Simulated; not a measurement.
# Sr2GaSi: a phonon run

Wanted: a converged phonon run for Sr2GaSi, and a check of what comes out. The structure is shown as the input types it.

Computed with an electronic-structure code (DFT, PBEsol, all-electron LAPW, scalar-relativistic; harmonic phonons by finite displacements, unless a step's input says otherwise).

### 1 The structure to begin with

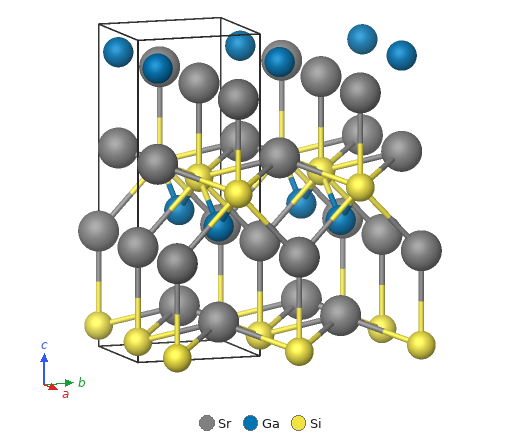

The starting structure, seen slightly off an axis (strontium grey, gallium blue, silicon yellow). 2×2×1 cells are drawn. Atoms on the faces are drawn again on the opposite ones. The cell drawn here is the conventional one.

Coordinates:

```
Sr Ga Si
1.0
     4.14566    0.00000    0.00000
     0.00000    2.30149    5.78373
     0.00000   -2.30149    5.78373
Sr Ga Si
2 1 1
Direct
  0.50000 0.64058 0.64058
  0.00000 0.35732 0.35732
  0.50000 0.93784 0.93784
  0.00000 0.06426 0.06426
```

### 2 Input and run

The input, input.yaml:

```yaml
crystal:
  lattice:
    - [4.14565755385, 0.0, 0.0]
    - [0.0, 2.3014884534, 5.78373143538]
    - [0.0, -2.3014884534, 5.78373143538]
  atoms:
    - { symbol: Sr, position: [0.5, 0.640577090997, 0.640577090997] }
    - { symbol: Sr, position: [0.0, 0.357323408865, 0.357323408865] }
    - { symbol: Ga, position: [0.5, 0.937836462557, 0.937836462557] }
    - { symbol: Si, position: [0.0, 0.064262537581, 0.064262537581] }
kpoints:
  mp_grid: { grid: [8, 8, 8] }
scf:
  occupations: { method: fermi_dirac, width: 0.05 }
hamiltonian:
  xc: pbesol
  pseudopotentials: { kind: all_electron, lapw: { basis_error: 0.001 } }
phonons:
  supercell: [1, 1, 1]
```

Started as:

```
dft run input.yaml --threads 2 --pin off --max-ram 6144MiB --backend cpu --events-out ev --progress --plain --runs-dir out
```

The program printed:

```text
LAPW: plane waves up to 8.202 Å⁻¹, error target 1.0e-3 eV per atom; small_component_spin mean_spin; Si in spheres of 1.117 Å, 12 of its electrons in bands, Dirac shells []; Ga in spheres of 1.343 Å, 21 of its electrons in bands, Dirac shells []; Sr in spheres of 1.343 Å, 28 of its electrons in bands, Dirac shells [] (how accurate: hamiltonian.pseudopotentials.lapw.basis_error, Limitations)
Engine: dft
Pseudopotentials: kind: all_electron
Pseudopotential: Sr, LAPW, valence charge 28, lapw/all_electron/scalar/gaussian/Sr, Koelling and Harmon's equation, gaussian nucleus
Pseudopotential: Ga, LAPW, valence charge 21, lapw/all_electron/scalar/gaussian/Ga, Koelling and Harmon's equation, gaussian nucleus
Pseudopotential: Si, LAPW, valence charge 12, lapw/all_electron/scalar/gaussian/Si, Koelling and Harmon's equation, gaussian nucleus
Functional definition: PBEsol
  exchange = pbesol_x
  correlation = pbesol_c
Crystal: 4 atoms, lattice volume = 110.367 Å³
Basis set: ecut = 256.31516368531913 eV, 1007 PW (Γ), FFT grids on a1, a2−a3, a3, exchange–correlation at level 2
Bands: 54, of which v1, the nominal top of the filled ones, is band 45 counted from 1 (44 counted from 0)
Symmetry: 4 space group operations
k-points: 105 of 512 (time reversal used)
Non-local potential: Sr, projectors of the file, none
Non-local potential: Ga, projectors of the file, none
Non-local potential: Si, projectors of the file, none
Initial density: superposition of atomic densities (chi_scale 0.1, normalization cell, long waves kept (reshape's long-wave potential 0.02 eV rms))
Initial wavefunctions: plane waves of lowest kinetic energy (no species holds an atomic orbital)
Functional: x = pbesol(κ = 0.804, μ = 0.12345679012345678), c = pbesol(β = 0.046)
iter 1 solved again at ethr=2.11e-3 eV; its pass at ethr=1.00e-1 eV (dr2=1.88e0 eV) is discarded
SCF iter   1: F=—  HF=-233674.657536 eV  |F-HF|=—  |Δ(HF+E_count)|=         —  Δρ=2.10e-2  dr2=1.88e0  ethr=2.11e-3  ⟨swp⟩=2.0  Hψ=34049  notcnv=0
preconditioner: auto → Kerker (q_TF=auto, 2.632 Å⁻¹)  [metal: Δε(μ)=0.029 eV  Ē_g=15.055 eV  σ=0.050 eV  W_gap=0.14  n_scr=34 (ndim 8)  ℏωp=20.3 eV  f_vac=0.000  D(μ)=1.09/eV (n_scr^D=2)]
SCF iter   2: F=—  HF=-233674.448610 eV  |F-HF|=—  |Δ(HF+E_count)|=   2.09e-1  Δρ=1.57e-2  dr2=1.19e0  ethr=2.11e-3  ⟨swp⟩=2.0  Hψ=16695  notcnv=0
SCF iter   3: F=—  HF=-233674.318921 eV  |F-HF|=—  |Δ(HF+E_count)|=   1.30e-1  Δρ=8.29e-3  dr2=3.61e-1  ethr=1.34e-3  ⟨swp⟩=2.2  Hψ=15625  notcnv=0
SCF iter   4: F=—  HF=-233674.160647 eV  |F-HF|=—  |Δ(HF+E_count)|=   1.58e-1  Δρ=3.55e-3  dr2=5.96e-2  ethr=4.05e-4  ⟨swp⟩=2.7  Hψ=16213  notcnv=0
SCF iter   5: F=—  HF=-233674.147583 eV  |F-HF|=—  |Δ(HF+E_count)|=         —  Δρ=1.50e-3  dr2=6.39e-3  ethr=6.70e-5  ⟨swp⟩=2.5  Hψ=16692  notcnv=0  defer=1
the basis was enlarged: its passes take 227.3 KiB over the memory plan, 2 of 2 planned eigensolver slots
SCF iter   6: F=—  HF=-233674.146271 eV  |F-HF|=—  |Δ(HF+E_count)|=   1.31e-3  Δρ=5.22e-4  dr2=1.34e-3  ethr=7.19e-6  ⟨swp⟩=2.6  Hψ=15820  notcnv=0
SCF iter   7: F=—  HF=-233674.145867 eV  |F-HF|=—  |Δ(HF+E_count)|=   4.04e-4  Δρ=3.16e-4  dr2=3.88e-4  ethr=1.51e-6  ⟨swp⟩=2.0  Hψ=15746  notcnv=0
iter 8 solved again at ethr=3.52e-8 eV; its pass at ethr=4.36e-7 eV (dr2=3.14e-5 eV) is discarded
SCF iter   8: F=—  HF=-233674.145763 eV  |F-HF|=—  |Δ(HF+E_count)|=   1.04e-4  Δρ=9.44e-5  dr2=3.14e-5  ethr=3.52e-8  ⟨swp⟩=2.0  Hψ=27669  notcnv=0
[... 6 lines left out ...]
the search or the solves at the SCF's close seem to have found levels that the self-consistency loop had missed (the run counts 1). By its estimate they hold under 1e-12 electrons; where the run keeps them, the occupations were computed again with them
SCF 1 converged in 14 iterations: F = -233674.145751 eV  dr2 = 4.85e-10
Symmetry: 2 space group operations
k-points: 150 of 512 (time reversal used)
Initial density: handed on by an earlier stage of this run
Initial wavefunctions: plane waves of lowest kinetic energy (no species holds an atomic orbital; no wavefunctions were taken with the density)
[... 2 lines left out ...]
preconditioner: auto → LDOS  [metal: Δε(μ)=0.034 eV  Ē_g=15.135 eV  σ=0.050 eV  W_gap=0.17  n_scr=34 (ndim 8)  ℏωp=20.3 eV  f_vac=0.058  D(μ)=1.74/eV (n_scr^D=8)  β→1.0]
[... 7 lines left out ...]
SCF 2 converged in 7 iterations: F = -233674.145438 eV  dr2 = 8.23e-11
k-points: 170 of 512 (time reversal used)
[... 2 lines left out ...]
preconditioner: auto → LDOS  [metal: Δε(μ)=0.006 eV  Ē_g=15.130 eV  σ=0.050 eV  W_gap=0.03  n_scr=34 (ndim 8)  ℏωp=20.3 eV  f_vac=0.058  D(μ)=1.74/eV (n_scr^D=8)  β→1.0]
[... 7 lines left out ...]
SCF 3 converged in 7 iterations: F = -233674.145543 eV  dr2 = 6.99e-10
[... 2 lines left out ...]
preconditioner: auto → LDOS  [metal: Δε(μ)=0.007 eV  Ē_g=15.135 eV  σ=0.050 eV  W_gap=0.03  n_scr=34 (ndim 8)  ℏωp=20.3 eV  f_vac=0.058  D(μ)=1.75/eV (n_scr^D=8)  β→1.0]
[... 3 lines left out ...]
SCF iter   4: F=—  HF=-233674.145524 eV  |F-HF|=—  |Δ(HF+E_count)|=   2.70e-6  Δρ=1.22e-5  dr2=3.63e-7  ethr=4.66e-9  ⟨swp⟩=3.0  Hψ=26022  notcnv=0
SCF iter   5: F=—  HF=-233674.145524 eV  |F-HF|=—  |Δ(HF+E_count)|=   2.89e-7  Δρ=4.05e-6  dr2=2.75e-8  ethr=4.08e-10  ⟨swp⟩=3.0  Hψ=26056  notcnv=0
SCF iter   6: F=—  HF=-233674.145524 eV  |F-HF|=—  |Δ(HF+E_count)|=   4.81e-8  Δρ=2.23e-6  dr2=6.65e-9  ethr=3.09e-11  ⟨swp⟩=3.0  Hψ=26289  notcnv=0
SCF iter   7: F=-233674.145524 eV  HF=-233674.145524 eV  |F-HF|=2.62e-10  |Δ(HF+E_count)|=  7.28e-10  Δρ=7.05e-7  dr2=7.53e-10  ethr=1.07e-11 (applied; sched 7.47e-12)  ⟨swp⟩=2.0  Hψ=25496  notcnv=0
SCF 4 converged in 7 iterations: F = -233674.145524 eV  dr2 = 7.53e-10
iter 1 solved again at ethr=2.36e-8 eV; its pass at ethr=1.00e-1 eV (dr2=2.10e-5 eV) is discarded
SCF iter   1: F=—  HF=-233674.145595 eV  |F-HF|=—  |Δ(HF+E_count)|=         —  Δρ=8.49e-5  dr2=1.52e-5  ethr=2.36e-8  ⟨swp⟩=5.9  Hψ=68144  notcnv=0
SCF iter   2: F=—  HF=-233674.145592 eV  |F-HF|=—  |Δ(HF+E_count)|=   2.97e-6  Δρ=4.58e-5  dr2=4.47e-6  ethr=1.71e-8  ⟨swp⟩=3.0  Hψ=23370  notcnv=0
iter 3 solved again at ethr=1.30e-10 eV; its pass at ethr=5.03e-9 eV (dr2=1.16e-7 eV) is discarded
SCF iter   3: F=—  HF=-233674.145590 eV  |F-HF|=—  |Δ(HF+E_count)|=   1.92e-6  Δρ=8.55e-6  dr2=1.15e-7  ethr=1.30e-10  ⟨swp⟩=2.0  Hψ=39836  notcnv=0
SCF iter   4: F=—  HF=-233674.145590 eV  |F-HF|=—  |Δ(HF+E_count)|=   2.83e-8  Δρ=2.22e-6  dr2=7.00e-9  ethr=1.30e-10  ⟨swp⟩=3.0  Hψ=23204  notcnv=0
```

Run time: 13 min. Hardware: 2 threads of Arm Neoverse V2, shared host.

### 3 Diagnosis

The job was cancelled at its limit on wall time. What it printed up to there is unfinished.

The size of the job: 4 atoms, 54 bands, 39 SCF cycles over all loops.

Remedy: restart with a longer limit.

### 4 Summary of results

| quantity | value |
| --- | --- |
| ending | out of time |
| cause | time limit |

No usable result came of this input.
